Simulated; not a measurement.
# LaS3: what a guessed cell relaxes into

Aim: relax a trial structure of LaS3 and see where it ends.

Program: an electronic-structure code. Level of theory: DFT PBE, scalar-relativistic, plane waves, PAW. These are calculated values, not measurements.

### 1 The starting structure

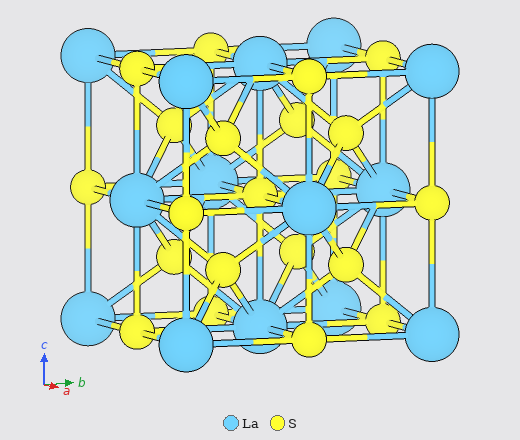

Start, viewed slightly off an axis; lanthanum blue, sulfur yellow. Atoms on the faces are drawn again on the opposite ones. The cell drawn here is the conventional one.

As a file:

```cif
data_structure
_symmetry_space_group_name_H-M 'P 1'
_symmetry_Int_Tables_number 1
_cell_length_a 5.1547
_cell_length_b 5.1547
_cell_length_c 5.1547
_cell_angle_alpha 60.000
_cell_angle_beta 60.000
_cell_angle_gamma 60.000
_cell_volume 96.85
loop_
_atom_site_label
_atom_site_type_symbol
_atom_site_fract_x
_atom_site_fract_y
_atom_site_fract_z
_atom_site_occupancy
La1 La 0.00000 0.00000 0.00000 1
S1 S 0.25000 0.25000 0.25000 1
S2 S 0.75000 0.75000 0.75000 1
S3 S 0.50000 0.50000 0.50000 1
```

A structure generator made this guess: species swapped into a database cell of PrCd3 (Fm-3m, No. 225), with La on the Pr sites and S on the Cd sites. The dimensions are guesses.

### 2 A first look at the guess

input.yaml

```yaml
crystal:
  lattice:
    - [0.0, 3.64494398, 3.64494398]
    - [3.64494398, 0.0, 3.64494398]
    - [3.64494398, 3.64494398, 0.0]
  atoms:
    - { symbol: La, position: [0.0, 0.0, 0.0] }
    - { symbol: S, position: [0.25, 0.25, 0.25] }
    - { symbol: S, position: [0.75, 0.75, 0.75] }
    - { symbol: S, position: [0.5, 0.5, 0.5] }
basis:
  ecutwfc: 420
kpoints:
  mp_grid: { grid: [4, 4, 4] }
hamiltonian:
  xc: pbe
scf:
  occupations: { method: gaussian, width: 0.1 }
  lower_state_search: "off"
output:
  forces: true
  stress: true
  eigenvalues: true
```

Command:

```bash
$ dft run input.yaml --threads 1 --pin off --max-ram 2560MiB --backend cpu --events-out ev --progress --plain --runs-dir out
```

What it wrote:

```text
[... 31 lines left out ...]
SCF 1 converged in 6 iterations: F = -8958.555690 eV  dr2 = 1.75e-8
SCF converged after 6 iterations
Free energy (F): -8958.555690 eV
Harris-Foulkes:  -8958.555690 eV  (|F-HF|=3.02e-9)
Internal energy: -8958.499329 eV  (E = F + TS)
E sigma→0 (E₀):  -8958.527509 eV
Entropy (-TS):   -0.056361 eV (-14.090 meV/atom)
Fermi energy:    7.206860 eV
--- Per-component energies (eV) ---
  E_band       = -49.140484
  E_kinetic    = 498.769280
  E_local      = -586.565402  (includes V_loc(G=0)·N_el)
  E_nonlocal   = 182.844199
  E_hartree    = 168.580917
  E_xc         = -424.813271
  E_vxc        = -402.064662  (∫ρ·V_xc dr)
  E_paw        = -7217.646905  (= ΣΔE_a)
  E_vpaw       = -79.285380  (= ΣTr[D̂ρ^β])
  E_aug_tail   = 0.000005  (compensation charges beyond the density's cutoff)
  E_ewald      = -1579.668152
  E_smearing   = -0.056361  (= −TS)
  E_closure    = 0.000000  (closes the sum)
  Σ components = -8958.555690   (vs F -8958.555690, Δ=0.00e0)
--- Forces (eV/Å), atoms counted from 1 ---
  atom   1  La    -0.00000000    -0.00000000     0.00000000
  atom   2  S     -0.00000000     0.00000000    -0.00000000
  atom   3  S     -0.00000000     0.00000000    -0.00000000
  atom   4  S      0.00000000    -0.00000000     0.00000000
  max |Σ_I F_I| component: 5.78e-18 eV/Å
--- Stress (GPa, compression-positive) ---
       -7.183078      -0.000000       0.000000
       -0.000000      -7.183078       0.000000
        0.000000      -0.000000      -7.183078
  P = ⅓ Tr σ = -7.1831 GPa (-71.831 kbar)
--- Band table (eV; the first three rows and the last of 8) ---
  k-point 0: bands = ["-25.1167", "-8.7220", "-8.7220", "-8.7220", "-5.7325", "-3.6495", "-3.1346", "4.1099", "4.1099", "4.1099", "4.7746", "4.7746", "4.7746", "7.5333", "7.5333", "7.5333", "9.3263", "9.3263", "9.6079"]
  k-point 1: bands = ["-25.1145", "-8.8454", "-8.7298", "-8.7298", "-5.3264", "-3.8525", "-3.3752", "3.8995", "3.8995", "4.1203", "5.0878", "5.0878", "6.0759", "6.6170", "7.2984", "7.2984", "9.5074", "9.5074", "9.6101"]
  k-point 2: bands = ["-25.1123", "-8.9510", "-8.7376", "-8.7376", "-4.7168", "-4.3341", "-3.5129", "3.6877", "3.6877", "4.2243", "5.6406", "5.6406", "6.0146", "6.8626", "6.8626", "7.5055", "9.5233", "9.5233", "9.5415"]
  k-point 7: bands = ["-25.1109", "-8.8591", "-8.8591", "-8.7726", "-4.5009", "-4.0506", "-4.0506", "3.0165", "4.4393", "4.4393", "5.1594", "6.3501", "6.6540", "7.1111", "7.1111", "7.1949", "9.5510", "9.5510", "9.5523"]
```

Wall time 0.69 s (1 thread of Intel Xeon 6975P-C (Granite Rapids), shared host); peak memory 0.38 GiB.

Read-out: pressure -7.2 GPa, largest force 0.00 eV/Å, gap on this mesh none (metal). A guess like this is first relaxed loosely on the coarse mesh.

### 3 Rough relaxation on the coarse mesh

input.yaml: that of step 2 with these lines changed.

```diff
@@ -23 +23,6 @@
   eigenvalues: true
+relax:
+  adjacent_minimum: "off"
+  f_tol: 0.04
+  max_steps: 70
+  cell: { stress_tol: 0.4 }
```

Command:

```bash
$ dft run input.yaml --threads 1 --pin off --max-ram 2560MiB --backend cpu --events-out ev --progress --plain --runs-dir out
```

What it wrote:

```text
Warning: RAYON_NUM_THREADS=1 ignored (pool sized by the plan → 1); use --threads N
Engine: dft, x86_64-unknown-linux-gnu
Pseudopotentials: kind: paw
Pseudopotential: La, paw, valence charge 11, recommended cutoff 420 eV (normal), La.paw
Pseudopotential: S, paw, valence charge 6, recommended cutoff 420 eV (normal), S.paw
Functional definition: PBE
  parameter kappa = 0.804
  parameter beta = 0.06672455060314922
  exchange = pbe_x(kappa = kappa, mu = beta*pi^2/3)
  correlation = pbe_c(beta = beta)
Crystal: 4 atoms, lattice volume = 96.851 Å³
Basis set: ecut = 420 eV, 1917 PW (Γ), exchange–correlation on 72×72×72 points (8 copies of the dense FFT grid, shifted against one another)
Bands: 19, of which v1, the nominal top of the filled ones, is band 15 counted from 1 (14 counted from 0)
Symmetry: 48 space group operations
Space group: Fm-3m (ITA 225), of the structure as read, at distance tolerance 4.6e-5 Å
k-points: 8 of 64
Non-local potential: La, projectors of the file, l = 0: 3, l = 1: 2, l = 2: 2, l = 3: 3
Non-local potential: S, projectors of the file, l = 0: 2, l = 1: 2, l = 2: 2
PAW form: soft (Blöchl's): semilocal exchange-correlation on the pseudo side does not see the compensation charge
PAW one-centre angular grid: La, 590 points (default); XC on 64 Gauss nodes
PAW one-centre angular grid: S, 110 points (default); XC on 64 Gauss nodes
Initial density: superposition of atomic densities (neutral atoms: chi_scale 0, normalization atom), corrected by the library's trained network
Initial wavefunctions: pseudopotential atomic-orbital guess
Functional: x = pbe(κ = 0.804, μ = 0.2195149727645171), c = pbe(β = 0.06672455060314922)
SCF iter   1: F=—  HF=-8958.563376 eV  |F-HF|=—  |Δ(HF+E_count)|=         —  Δρ=4.22e-3  dr2=3.82e-2  ethr=1.77e-3  ⟨swp⟩=4.9  Hψ=622  notcnv=0
preconditioner: auto → Kerker (q_TF=auto, 2.232 Å⁻¹)  [metal: Δε(μ)=0.109 eV  Ē_g=8.880 eV  σ=0.100 eV  W_gap=0.49  n_scr=14 (ndim 8)  ℏωp=19.6 eV  f_vac=0.000  D(μ)=11.25/eV (n_scr^D=168)]
SCF iter   2: F=—  HF=-8958.556420 eV  |F-HF|=—  |Δ(HF+E_count)|=   6.96e-3  Δρ=1.81e-3  dr2=7.44e-3  ethr=1.32e-4  ⟨swp⟩=2.2  Hψ=285  notcnv=0
SCF iter   3: F=—  HF=-8958.555700 eV  |F-HF|=—  |Δ(HF+E_count)|=   7.19e-4  Δρ=4.18e-4  dr2=2.12e-4  ethr=2.57e-5  ⟨swp⟩=2.5  Hψ=254  notcnv=0
SCF iter   4: F=—  HF=-8958.555722 eV  |F-HF|=—  |Δ(HF+E_count)|=   2.17e-5  Δρ=7.48e-5  dr2=1.28e-5  ethr=7.31e-7  ⟨swp⟩=2.5  Hψ=274  notcnv=0
SCF iter   5: F=—  HF=-8958.555690 eV  |F-HF|=—  |Δ(HF+E_count)|=   3.25e-5  Δρ=2.09e-5  dr2=3.68e-7  ethr=4.41e-8  ⟨swp⟩=2.5  Hψ=261  notcnv=0
SCF iter   6: F=-8958.555690 eV  HF=-8958.555690 eV  |F-HF|=3.00e-9  |Δ(HF+E_count)|=   1.57e-7  Δρ=4.08e-6  dr2=1.75e-8  ethr=3.45e-10  ⟨swp⟩=5.6  Hψ=708  notcnv=0
SCF 1 converged in 6 iterations: F = -8958.555690 eV  dr2 = 1.75e-8
relax step   1: F+E_penalty+E_count = -8958.55568982 eV  Δ(F+E_penalty+E_count) = +0.000e0 eV  max|allowed force component| = 2.024e-18 eV/Å  Δτ_max = 0.0000 Å  P = -7.183 GPa  Ω = 96.851 Å³  (6 SCF iters, dr2 threshold 1.00e-7 eV, accepted)
Crystal: 4 atoms, lattice volume = 83.516 Å³
Basis set: ecut = 420 eV, 1639 PW (Γ), exchange–correlation on 72×72×72 points (8 copies of the dense FFT grid, shifted against one another)
Initial density: handed on by an earlier stage of this run
Initial wavefunctions: those handed on with the density
iter 1 solved again at ethr=9.31e-4 eV; its pass at ethr=3.10e-3 eV (dr2=2.70e-1 eV) is discarded
SCF iter   1: F=—  HF=-8958.941519 eV  |F-HF|=—  |Δ(HF+E_count)|=         —  Δρ=9.92e-3  dr2=2.70e-1  ethr=9.31e-4  ⟨swp⟩=1.0  Hψ=1153  notcnv=0
preconditioner: auto → Kerker (q_TF=auto, 2.287 Å⁻¹)  [metal: Δε(μ)=0.012 eV  Ē_g=9.126 eV  σ=0.100 eV  W_gap=0.07  n_scr=14 (ndim 8)  ℏωp=21.1 eV  f_vac=0.000  D(μ)=9.36/eV (n_scr^D=136)]
SCF iter   2: F=—  HF=-8958.888281 eV  |F-HF|=—  |Δ(HF+E_count)|=   5.32e-2  Δρ=4.33e-3  dr2=4.02e-2  ethr=9.31e-4  ⟨swp⟩=2.6  Hψ=223  notcnv=0
preconditioner: auto → none  [insulator: Δε(μ)=0.180 eV  Ē_g=9.279 eV  σ=0.100 eV  W_gap=0.52  n_scr=14 (ndim 8)  ℏωp=21.1 eV  f_vac=0.000  D(μ)=9.17/eV (n_scr^D=136)  ε∞_Penn≈6.2]
SCF iter   3: F=—  HF=-8958.877018 eV  |F-HF|=—  |Δ(HF+E_count)|=   1.13e-2  Δρ=1.57e-3  dr2=2.01e-3  ethr=1.39e-4  ⟨swp⟩=2.1  Hψ=253  notcnv=0
SCF iter   4: F=—  HF=-8958.876618 eV  |F-HF|=—  |Δ(HF+E_count)|=   4.01e-4  Δρ=3.04e-4  dr2=1.59e-4  ethr=6.94e-6  ⟨swp⟩=2.1  Hψ=276  notcnv=0
SCF iter   5: F=—  HF=-8958.876606 eV  |F-HF|=—  |Δ(HF+E_count)|=   1.21e-5  Δρ=6.72e-5  dr2=1.75e-6  ethr=5.50e-7  ⟨swp⟩=2.1  Hψ=220  notcnv=0
SCF iter   6: F=-8958.876608 eV  HF=-8958.876608 eV  |F-HF|=1.50e-8  |Δ(HF+E_count)|=   1.94e-6  Δρ=9.84e-6  dr2=4.19e-8  ethr=1.38e-9  ⟨swp⟩=6.5  Hψ=786  notcnv=0
SCF 2 converged in 6 iterations: F = -8958.876608 eV  dr2 = 4.19e-8
relax step   2: F+E_penalty+E_count = -8958.87660754 eV  Δ(F+E_penalty+E_count) = -3.209e-1 eV  max|allowed force component| = 3.527e-17 eV/Å  Δτ_max = 0.0000 Å  P = +0.503 GPa  Ω = 83.516 Å³  energy of the carried Pulay correction = +2.079e-4 eV  (6 SCF iters, dr2 threshold 4.00e-7 eV, accepted)
Crystal: 4 atoms, lattice volume = 84.275 Å³
iter 1 solved again at ethr=3.68e-6 eV; its pass at ethr=3.10e-3 eV (dr2=1.07e-3 eV) is discarded
SCF iter   1: F=—  HF=-8958.877737 eV  |F-HF|=—  |Δ(HF+E_count)|=         —  Δρ=6.12e-4  dr2=1.04e-3  ethr=3.68e-6  ⟨swp⟩=2.0  Hψ=931  notcnv=0
preconditioner: auto → none  [insulator: Δε(μ)=0.182 eV  Ē_g=9.317 eV  σ=0.100 eV  W_gap=0.54  n_scr=14 (ndim 8)  ℏωp=21.0 eV  f_vac=0.000  D(μ)=9.47/eV (n_scr^D=136)  ε∞_Penn≈6.1]
SCF iter   2: F=—  HF=-8958.877522 eV  |F-HF|=—  |Δ(HF+E_count)|=   2.15e-4  Δρ=3.60e-4  dr2=1.81e-4  ethr=3.60e-6  ⟨swp⟩=2.9  Hψ=270  notcnv=0
SCF iter   3: F=—  HF=-8958.877495 eV  |F-HF|=—  |Δ(HF+E_count)|=   2.69e-5  Δρ=1.03e-4  dr2=1.84e-5  ethr=6.24e-7  ⟨swp⟩=2.6  Hψ=257  notcnv=0
SCF iter   4: F=—  HF=-8958.877492 eV  |F-HF|=—  |Δ(HF+E_count)|=   3.53e-6  Δρ=2.22e-5  dr2=4.73e-7  ethr=6.35e-8  ⟨swp⟩=2.1  Hψ=182  notcnv=0
iter 5 did not close the SCF: its close was put off for the readings that it lacked (scf_convergence_deferred on its scf_iter line)
SCF iter   5: F=-8958.877492 eV  HF=-8958.877492 eV  |F-HF|=1.41e-9  |Δ(HF+E_count)|=   3.66e-8  Δρ=2.70e-6  dr2=4.56e-9  ethr=1.63e-9  ⟨swp⟩=2.6  Hψ=257  notcnv=0
SCF iter   6: F=-8958.877492 eV  HF=-8958.877492 eV  |F-HF|=7.28e-12  |Δ(HF+E_count)|=   3.04e-9  Δρ=1.95e-7  dr2=2.59e-11  ethr=1.57e-11  ⟨swp⟩=1.6  Hψ=457  notcnv=0
SCF 3 converged in 6 iterations: F = -8958.877492 eV  dr2 = 2.59e-11
relax step   3: F+E_penalty+E_count = -8958.87749170 eV  Δ(F+E_penalty+E_count) = -8.842e-4 eV  max|allowed force component| = 2.891e-17 eV/Å  Δτ_max = 0.0000 Å  P = -0.120 GPa  Ω = 84.275 Å³  energy of the carried Pulay correction = +1.953e-4 eV  (6 SCF iters, dr2 threshold 4.00e-7 eV, accepted)
Initial wavefunctions: pseudopotential atomic-orbital guess (no wavefunctions were taken with the density)
iter 1 solved again at ethr=3.39e-7 eV; its pass at ethr=3.10e-3 eV (dr2=9.84e-5 eV) is discarded
SCF iter   1: F=—  HF=-8958.877175 eV  |F-HF|=—  |Δ(HF+E_count)|=         —  Δρ=4.25e-5  dr2=1.62e-7  ethr=3.39e-7  ⟨swp⟩=3.1  Hψ=1040  notcnv=0
preconditioner: auto → none  [insulator: Δε(μ)=0.181 eV  Ē_g=9.303 eV  σ=0.100 eV  W_gap=0.55  n_scr=14 (ndim 8)  ℏωp=21.0 eV  f_vac=0.000  D(μ)=9.47/eV (n_scr^D=136)  ε∞_Penn≈6.1]
SCF iter   2: F=—  HF=-8958.877197 eV  |F-HF|=—  |Δ(HF+E_count)|=   2.20e-5  Δρ=2.17e-5  dr2=4.07e-8  ethr=5.60e-10  ⟨swp⟩=2.1  Hψ=269  notcnv=0
iter 3 did not close the SCF: its close was put off for the readings that it lacked (scf_convergence_deferred on its scf_iter line)
SCF iter   3: F=-8958.877198 eV  HF=-8958.877198 eV  |F-HF|=5.20e-10  |Δ(HF+E_count)|=   2.42e-7  Δρ=1.13e-6  dr2=1.13e-9  ethr=1.40e-10  ⟨swp⟩=2.0  Hψ=266  notcnv=0
iter 4 did not close the SCF: its close was put off for the readings that it lacked (scf_convergence_deferred on its scf_iter line)
SCF iter   4: F=-8958.877198 eV  HF=-8958.877198 eV  |F-HF|=2.00e-11  |Δ(HF+E_count)|=  1.46e-10  Δρ=3.15e-7  dr2=7.11e-11  ethr=3.90e-12  ⟨swp⟩=2.0  Hψ=257  notcnv=0
iter 5 did not close the SCF: its close was put off for the readings that it lacked (scf_convergence_deferred on its scf_iter line)
SCF iter   5: F=-8958.877198 eV  HF=-8958.877198 eV  |F-HF|=0.00e0  |Δ(HF+E_count)|=    0.00e0  Δρ=1.91e-7  dr2=1.68e-11  ethr=1.00e-12  ⟨swp⟩=2.5  Hψ=247  notcnv=0
SCF iter   6: F=-8958.877198 eV  HF=-8958.877198 eV  |F-HF|=1.82e-12  |Δ(HF+E_count)|=  5.46e-12  Δρ=3.58e-8  dr2=8.22e-13  ethr=1.00e-12  ⟨swp⟩=2.1  Hψ=458  notcnv=0
SCF 4 converged in 6 iterations: F = -8958.877198 eV  dr2 = 8.22e-13
relax step   4: F+E_penalty+E_count = -8958.87719751 eV  Δ(F+E_penalty+E_count) = +2.942e-4 eV  max|allowed force component| = 3.412e-17 eV/Å  Δτ_max = 0.0000 Å  P = -0.116 GPa  Ω = 84.275 Å³  stress off target by 1.16e-1 GPa  SCF on the basis re-selected at this cell (its energy is not comparable with the rows above)  (6 SCF iters)
basis re-selected at this cell: Δ(F+E_penalty+E_count) = +2.942e-4 eV, ΔP = +0.003 GPa vs the last step (what re-selecting the basis moved, of the pressure what is left beyond the Pulay correction that the steps carried, after the strain that the cell walked since its last selection, with what the two solves' SCF thresholds leave and, on support functions, any second-order correction that the steps lacked; it is no measure of the basis error at this ecutwfc). This SCF's stress stands 1.16e-1 GPa from its target on what of the cell is left free (relax.cell.stress_tol is 4.00e-1 GPa) and its largest allowed force component is 3.41e-17 eV/Å (relax.f_tol is 4.00e-2 eV/Å): within both
SCF converged after 6 iterations
Free energy (F): -8958.877198 eV
Harris-Foulkes:  -8958.877198 eV  (|F-HF|=1.82e-12)
Internal energy: -8958.829832 eV  (E = F + TS)
E sigma→0 (E₀):  -8958.853515 eV
Entropy (-TS):   -0.047366 eV (-11.841 meV/atom)
Fermi energy:    9.057814 eV
--- Per-component energies (eV) ---
  E_band       = 0.155741
  E_kinetic    = 507.373104
  E_local      = -492.847640  (includes V_loc(G=0)·N_el)
  E_nonlocal   = 183.245183
  E_hartree    = 144.485868
  E_xc         = -428.636797
  E_vxc        = -407.276818  (∫ρ·V_xc dr)
  E_paw        = -7217.821262  (= ΣΔE_a)
  E_vpaw       = -79.309840  (= ΣTr[D̂ρ^β])
  E_aug_tail   = 0.000005  (compensation charges beyond the density's cutoff)
  E_ewald      = -1654.628294
  E_smearing   = -0.047366  (= −TS)
  E_closure    = 0.000000  (closes the sum)
  Σ components = -8958.877198   (vs F -8958.877198, Δ=0.00e0)
--- Forces (eV/Å), atoms counted from 1 ---
  atom   1  La    -0.00000000    -0.00000000    -0.00000000
  atom   2  S     -0.00000000     0.00000000    -0.00000000
  atom   3  S      0.00000000    -0.00000000     0.00000000
  atom   4  S      0.00000000    -0.00000000     0.00000000
  max |Σ_I F_I| component: 1.85e-17 eV/Å
--- Stress (GPa, compression-positive) ---
       -0.116400       0.000000       0.000000
        0.000000      -0.116400      -0.000000
        0.000000      -0.000000      -0.116400
  P = ⅓ Tr σ = -0.1164 GPa (-1.164 kbar)
--- Band table (eV; the first three rows and the last of 8) ---
  k-point 0: bands = ["-22.7857", "-6.4959", "-6.4959", "-6.4959", "-4.6578", "-2.0067", "-1.2268", "5.2743", "5.2743", "5.2743", "6.0969", "6.0969", "6.0969", "9.5636", "9.5636", "9.5636", "10.9007", "10.9007", "12.0115"]
  k-point 1: bands = ["-22.7802", "-6.8106", "-6.5119", "-6.5119", "-4.0079", "-2.2859", "-1.5791", "5.0535", "5.0535", "5.4729", "6.4478", "6.4478", "7.7786", "8.3541", "9.2296", "9.2296", "11.6929", "11.6929", "12.0152"]
  k-point 2: bands = ["-22.7746", "-7.0278", "-6.5276", "-6.5276", "-3.1244", "-2.9738", "-1.7420", "4.8003", "4.8003", "5.6851", "7.1987", "7.1987", "7.7782", "8.5689", "8.5689", "9.4990", "11.8729", "11.8729", "11.9153"]
  k-point 7: bands = ["-22.7710", "-6.8077", "-6.8077", "-6.6131", "-3.0289", "-2.4291", "-2.4291", "4.1091", "5.8372", "5.8372", "6.8528", "7.9979", "8.3498", "8.9541", "8.9541", "9.0303", "11.9104", "11.9104", "11.9291"]
--- Relaxed structure (3 steps of the walk, 3 accepted, 1 SCFs on fresh bases) ---
  F+E_penalty+E_count = -8958.87719751 eV   max|allowed force component| = 3.412e-17 eV/Å   (the final SCF, on the basis selected at the relaxed cell)
  cell:  # Å, volume = 84.2750 Å³
    - [-1.592303760279872e-33, 3.4798159450155635, 3.4798159450155635]
    - [3.479815945015563, -2.2037484042273428e-33, 3.4798159450155635]
    - [3.479815945015563, 3.4798159450155635, -1.6559959106910668e-34]
  atoms:
    - { symbol: La, position: [1.4726638963583998e-34, -1.3656799038876075e-34, -8.785759381685012e-35] }
    - { symbol: S, position: [0.25, 0.25, 0.25] }
    - { symbol: S, position: [0.7499999999999999, 0.7499999999999999, 0.7499999999999999] }
    - { symbol: S, position: [0.5, 0.5, 0.5] }
```

Wall time 2.7 s (1 thread of Intel Xeon 6975P-C (Granite Rapids), shared host); peak memory 0.4 GiB.

Relaxation path:

| step | energy from step 1 (eV/cell) | largest force component (eV/Å) | pressure (GPa) | volume (Å³) |
| --- | --- | --- | --- | --- |
| 1 | 0.0000 | 0.0000 | -7.18 | 96.85 |
| 2 | -0.3209 | 0.0000 | 0.50 | 83.52 |
| 3 | -0.3218 | 0.0000 | -0.12 | 84.28 |
| 4 | -0.3215 | 0.0000 | -0.12 | 84.28 |

Step 1 is the start. Step 4 repeats the geometry before it on a plane-wave basis chosen anew for that cell, so its energy need not be comparable with the rows above.

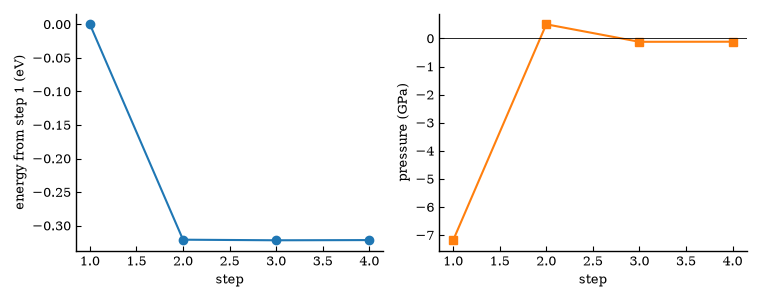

Energy and pressure along the relaxation.

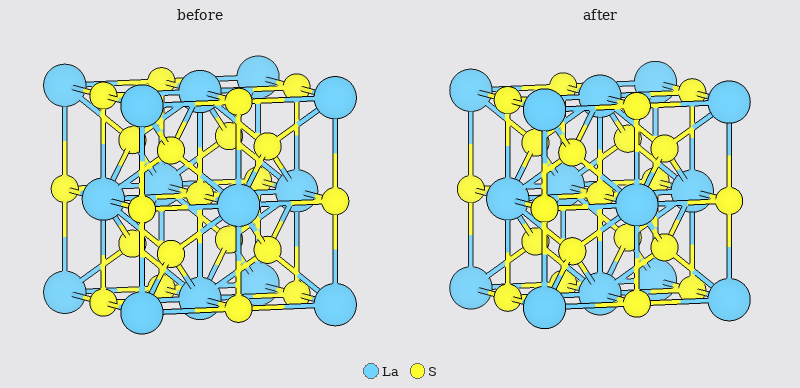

Before and after, at one scale.

Lengths and angles in the start's conventional setting:

|  | before | after | change |
| --- | --- | --- | --- |
| a (Å) | 7.290 | 6.960 | -4.5 % |
| b (Å) | 7.290 | 6.960 | -4.5 % |
| c (Å) | 7.290 | 6.960 | -4.5 % |
| volume (Å³/atom) | 24.21 | 21.07 | -13.0 % |
| shortest distance (Å) | 3.157 | 3.014 | -4.5 % |
| space group (0.01 Å) | Fm-3m | Fm-3m | same |

Forces and stress were held to the start's 48 operations: a distortion of lower symmetry was not tested.

(Part 1 of 2 ends here.)
